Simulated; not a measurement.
# RuS2 (Pa-3):Mo_Ru, thermodynamic levels from a 24-atom cell, part 2 of 2

Charge states of Mo_Ru in RuS2 (Pa-3), set against the band edges. Model: a cell of 24 host atoms with 1 Ru taken out and 1 Mo put in.

Place-levels on PBEsol runs: charge-transition levels and formation energies with image-charge correction and potential alignment at the atomic sites; PAW set soft_1.

So far. Step 3 (place-levels, PBEsol, a 3×3×3 Γ-centred mesh): Under PBEsol the gap is 0.48 eV, (+1/0) 0.20, (0/−1) 0.51 (outside the gap) eV. Step 5 (Placing the levels, PBEsol, k-mesh 1x1x1 Gamma): Under PBEsol the gap is 0.48 eV, (+1/0) -0.31 (outside the gap), (0/−1) 0.46 eV.

### Step 6. Placing the levels, PBEsol, k-mesh 1x1x1 quarter point

The energy is taken again at one point at (¼, ¼, ¼), on the same structure.

The input, qm1_M1.s1/input.yaml:

```yaml
crystal:
  checkpoint: "../qm1_M1.relax.run"
  host: checkpoint
total_charge: -1
basis:
  ecutwfc: 420
  xc_grid: 2
hamiltonian:
  xc: pbesol
  pseudopotentials: { kind: paw, paw: { folder: soft_1 }, xc_functional: pbe }
kpoints:
  mp_grid: { grid: [1, 1, 1], shift: [0.25, 0.25, 0.25] }
magnetization:
  spin_polarized: true
  initial_magnetization: 1
  spin_locking: { lock_magnetization: hard }
scf:
  occupations: { method: fermi_dirac, width: 0.01 }
  max_iter: 100
output:
  forces: true
  eigenvalues: true
  charged_corrections:
    epsilon: 16.58
    static_epsilon: 20.97
    defect_position: [0.5, 0.5, 0.5]
checkpoint:
  read: "../qm1_M1.relax.run"
  write: "../qm1_M1.s1.run"
  compress: false
  write_wavefunctions: false
  write_every: 100000
```

The job ended after 6.1 s (4 threads of Arm Neoverse V1, shared host; peak memory 0.8 GiB).

The input, levels.s1.yaml:

```yaml
host:
  run: host.s1.run
  levels_from: { run: edges.s1.run }
states: [qm1_M1.s1.run, q0.s1.run, qp1_M1.s1.run, q0_M2.s1.run]
geometry_from:
  qm1_M1.s1.run: qm1_M1.relax.run
  q0.s1.run: q0.relax.run
  qp1_M1.s1.run: qp1_M1.relax.run
  q0_M2.s1.run: q0_M2.relax.run
  host.s1.run: host.relax.run
chemical_potentials:
  Ru:
    energy: -5816.549489
    dataset: "<sha256 of the dataset>"
  Mo:
    energy: -4897.504667
    dataset: "<sha256 of the dataset>"
```

The run is started by

```
$ dft place-levels levels.s1.yaml -- --threads 4 --pin off --max-ram 15073MiB
```

Numbers of over 12 decimals in the logs are rounded to 6 here.

What it wrote:

```text
(+1/0) 0.024 eV beneath the valence edge, in the valence band
(0/-1) 0.454 eV above the valence edge, 0.024 eV under the conduction edge
formation energy of charge +1: +2.175 eV with the Fermi level at the valence edge
formation energy of charge 0: +2.151 eV with the Fermi level at the valence edge
formation energy of charge -1: +2.605 eV with the Fermi level at the valence edge
[...]
[... the lines on each state left out ...]
```

It took 0.24 s on 4 threads.

Under PBEsol the gap is 0.48 eV, (+1/0) -0.02 (outside the gap), (0/−1) 0.45 eV; the stage before (PBEsol, at other k-points) gave a gap of 0.48 eV and levels within 0.29 eV of these.

### Step 7. Levels against the band edges, PBEsol, k-mesh 1x1x1 zone corner

The energy is taken again at a 1×1×1 shifted mesh, on the same structure.

qm1_M1.s2/input.yaml, as its differences from qm1_M1.s1/input.yaml of step 6:

```diff
@@ -11,3 +11,3 @@
 kpoints:
-  mp_grid: { grid: [1, 1, 1], shift: [0.25, 0.25, 0.25] }
+  mp_grid: { grid: [1, 1, 1], shift: [0.5, 0.5, 0.5] }
 magnetization:
@@ -28,3 +28,3 @@
   read: "../qm1_M1.relax.run"
-  write: "../qm1_M1.s1.run"
+  write: "../qm1_M1.s2.run"
   compress: false
```

Elapsed: 6.2 s, on 4 threads; peak memory 0.77 GiB.

The input, levels.s2.yaml:

```yaml
host:
  run: host.s2.run
  levels_from: { run: edges.s2.run }
states: [qm1_M1.s2.run, q0.s2.run, qp1_M1.s2.run, q0_M2.s2.run]
geometry_from:
  qm1_M1.s2.run: qm1_M1.relax.run
  q0.s2.run: q0.relax.run
  qp1_M1.s2.run: qp1_M1.relax.run
  q0_M2.s2.run: q0_M2.relax.run
  host.s2.run: host.relax.run
chemical_potentials:
  Ru:
    energy: -5816.549489
    dataset: "<sha256 of the dataset>"
  Mo:
    energy: -4897.504667
    dataset: "<sha256 of the dataset>"
```

The run is started by

```
$ dft place-levels levels.s2.yaml -- --threads 4 --pin off --max-ram 15073MiB
```

What it wrote:

```text
(+1/0) 0.310 eV above the valence edge, 0.168 eV under the conduction edge
(0/-1) 0.506 eV above the valence edge (+0.538 eV without the band-filling correction), in the conduction band
formation energy of charge +1: +1.789 eV with the Fermi level at the valence edge
formation energy of charge 0: +2.099 eV with the Fermi level at the valence edge
formation energy of charge -1: +2.606 eV with the Fermi level at the valence edge
[...]
[... the lines on each state left out ...]
```

It took 0.25 s on 4 threads.

Under PBEsol the gap is 0.48 eV, (+1/0) 0.31, (0/−1) 0.51 (outside the gap) (with band filling) eV; the stage before (PBEsol, at other k-points) gave a gap of 0.48 eV and levels within 0.33 eV of these.

### Step 8. Levels against the band edges, PBEsol, k-mesh 2x2x2 Gamma

The energy is taken again at a 2×2×2 Γ-centred mesh, on the same structure.

qm1_M1.s3/input.yaml, as its differences from qm1_M1.s2/input.yaml of step 7:

```diff
@@ -11,3 +11,3 @@
 kpoints:
-  mp_grid: { grid: [1, 1, 1], shift: [0.5, 0.5, 0.5] }
+  mp_grid: { grid: [2, 2, 2] }
 magnetization:
@@ -28,3 +28,3 @@
   read: "../qm1_M1.relax.run"
-  write: "../qm1_M1.s2.run"
+  write: "../qm1_M1.s3.run"
   compress: false
```

The job ended after 12 s (4 threads; peak memory 1.2 GiB; 42 s of CPU time).

The input, levels.s3.yaml:

```yaml
host:
  run: host.s3.run
  levels_from: { run: edges.s3.run }
states: [qm1_M1.s3.run, q0.s3.run, qp1_M1.s3.run, q0_M2.s3.run]
geometry_from:
  qm1_M1.s3.run: qm1_M1.relax.run
  q0.s3.run: q0.relax.run
  qp1_M1.s3.run: qp1_M1.relax.run
  q0_M2.s3.run: q0_M2.relax.run
  host.s3.run: host.relax.run
chemical_potentials:
  Ru:
    energy: -5816.549489
    dataset: "<sha256 of the dataset>"
  Mo:
    energy: -4897.504667
    dataset: "<sha256 of the dataset>"
```

The run is started by

```
$ dft place-levels levels.s3.yaml -- --threads 4 --pin off --max-ram 15073MiB
```

What it wrote:

```text
(+1/0) 0.262 eV above the valence edge, 0.216 eV under the conduction edge
[...]
formation energy of charge +1: +1.508 eV with the Fermi level at the valence edge
formation energy of charge 0: +1.770 eV with the Fermi level at the valence edge
formation energy of charge -1: +2.248 eV with the Fermi level at the valence edge
[...]
[... the lines on each state left out ...]
```

The job ended after 0.27 s (4 threads).

Under PBEsol the gap is 0.48 eV, (+1/0) 0.26, (0/−1) 0.48 (with band filling) eV; the stage before (PBEsol, at other k-points) gave a gap of 0.48 eV and levels within 0.05 eV of these.

### Step 9. place-levels, PBEsol, k-mesh 3x3x3 Gamma

The energy is taken again at a 3×3×3 Γ-centred mesh, on the same structure.

qm1_M1.s4/input.yaml, as its differences from qm1_M1.s3/input.yaml of step 8:

```diff
@@ -11,3 +11,3 @@
 kpoints:
-  mp_grid: { grid: [2, 2, 2] }
+  mp_grid: { grid: [3, 3, 3] }
 magnetization:
@@ -28,3 +28,3 @@
   read: "../qm1_M1.relax.run"
-  write: "../qm1_M1.s3.run"
+  write: "../qm1_M1.s4.run"
   compress: false
```

It took 25 s on 4 threads; peak memory 1.5 GiB; 79 s of CPU time.

The input, levels.s4.yaml:

```yaml
host:
  run: host.s4.run
  levels_from: { run: edges.s4.run }
states: [qm1_M1.s4.run, q0.s4.run, qp1_M1.s4.run, q0_M2.s4.run]
geometry_from:
  qm1_M1.s4.run: qm1_M1.relax.run
  q0.s4.run: q0.relax.run
  qp1_M1.s4.run: qp1_M1.relax.run
  q0_M2.s4.run: q0_M2.relax.run
  host.s4.run: host.relax.run
chemical_potentials:
  Ru:
    energy: -5816.549489
    dataset: "<sha256 of the dataset>"
  Mo:
    energy: -4897.504667
    dataset: "<sha256 of the dataset>"
```

The run is started by

```
$ dft place-levels levels.s4.yaml -- --threads 4 --pin off --max-ram 15073MiB
```

What it wrote:

```text
(+1/0) 0.199 eV above the valence edge, 0.279 eV under the conduction edge
(0/-1) 0.511 eV above the valence edge, in the conduction band
formation energy of charge +1: +1.578 eV with the Fermi level at the valence edge
formation energy of charge 0: +1.776 eV with the Fermi level at the valence edge
formation energy of charge -1: +2.287 eV with the Fermi level at the valence edge
[...]
[... the lines on each state left out ...]
```

Wall time 0.28 s (4 threads).

Under PBEsol the gap is 0.48 eV, (+1/0) 0.20, (0/−1) 0.51 (outside the gap) eV; the stage before (PBEsol, at other k-points) gave a gap of 0.48 eV and levels within 0.06 eV of these.

### Step 10. The ladder

Levels between neighbouring charges, in eV above each run's own valence top:

|  | gap (eV) | (+1/0) | (0/−1) | CPU time a state at this stage (restarts are quicker than cold starts) |
| --- | --- | --- | --- | --- |
| PBEsol, 3×3×3 Γ-centred mesh | 0.48 | 0.20 | 0.51 | 5 min |
| k-mesh 1x1x1 Gamma | 0.48 | -0.31 | 0.46 | 19 s |
| k-mesh 1x1x1 quarter point | 0.48 | -0.02 | 0.45 | 33 s |
| k-mesh 1x1x1 zone corner | 0.48 | 0.31 | 0.51 | 18 s |
| k-mesh 2x2x2 Gamma | 0.48 | 0.26 | 0.48 | 68 s |
| k-mesh 3x3x3 Gamma | 0.48 | 0.20 | 0.51 | 4.3 min |

Cost of the single points in the series (mean over the states), on Arm Neoverse V1, shared host:

| setting | threads | wall time | peak memory (GiB) | SCF cycles | plane waves |
| --- | --- | --- | --- | --- | --- |
| k-mesh 1x1x1 Gamma | 4 | 6 s | 0.66 | 16 | 6855 |
| k-mesh 1x1x1 quarter point | 4 | 9.7 s | 0.83 | 14 | 6855 |
| k-mesh 1x1x1 zone corner | 4 | 5.8 s | 0.77 | 13 | 6855 |
| k-mesh 2x2x2 Gamma | 4 | 19 s | 1.5 | 10 | 6855 |
| k-mesh 3x3x3 Gamma | 4 | 69 s | 1.8 | 10 | 6855 |

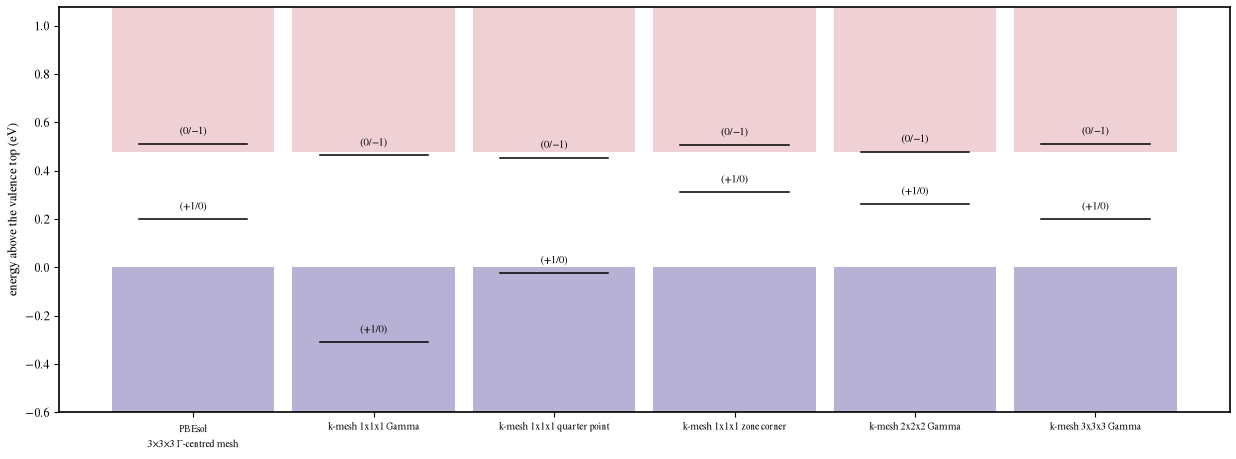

Levels between stable charges at each rung, each against its own band edges (shaded).

### Step 11. Results

```
gap of the host                                                             : 0.48 eV (PBEsol)
level (plus 1/0)                                                            : 0.20 eV above the valence top
level (0/minus 1)                                                           : 0.51 eV above the valence top, past the conduction bottom
lowest of the charges placed, just above the valence top (0.02 eV)          : +1
lowest of the charges placed, just below the conduction bottom (0.02 eV)    : 0
lowest formation energy at mid-gap of the charges run, elemental references : 1.78 eV
```

**Reading.** Of the charges placed (−1, 0 and +1), the lowest changes at 0.20 eV (+1/0) above the valence top, in a gap of 0.48 eV. (0/−1) lies 0.03 eV from a band edge, less than the doubt on such levels. Charges above +1 were not placed, so these runs say nothing of levels that involve them. States placed: +1 at 1 μB; 0 at 2 μB and 0 μB; −1 at 1 μB. Other spin states or structures, where not listed, weren't placed. Against the last setting (k-mesh 3x3x3 Gamma) the levels differ by up to 0.51 eV at k-mesh 1x1x1 Gamma, 0.22 eV at k-mesh 1x1x1 quarter point, 0.11 eV at k-mesh 1x1x1 zone corner, 0.06 eV at k-mesh 2x2x2 Gamma; coarse members of the series are not the defect's levels. Mo is taken at its element; compounds, which aren't counted here, bound the chemical potentials and would shift these formation energies. Going from a 2×2×2 shifted mesh to a 3×3×3 Γ-centred mesh moves the levels that carry no band-filling term by up to 0.01 eV and formation energies against the elements by up to 0.01 eV. The program doubts the alignment of potentials for at least one state, a sign that the cell is small. Keep in mind: the images are only 7.9 Å apart; PBEsol makes the gap too small and tends to spread out bound carriers; spin–orbit coupling, which can matter with heavy atoms, is left out; force components of up to 0.17 eV/Å remain in a run at the final settings.

[Logs are printed without paths, hosts, clocks, repeated set-up lines and the standing remarks that a program may print on its own settings, such as how far it seeks lower states.]

[Hosts, paths, dates, database ids (printed as entryN), source tags and the programs' standing remarks are cut or masked in the printed files.]

[Where a table of states has a column of steps, it counts the stored structures, which are thinned; the runs took as many ionic steps or more.]

[A defect's name tells the site on which it was built; relaxed atoms can leave that site.]

[For some hosts the program warned that the k-mesh of the response run may be too coarse for force constants and the static dielectric constant; such warnings are not shown here.]
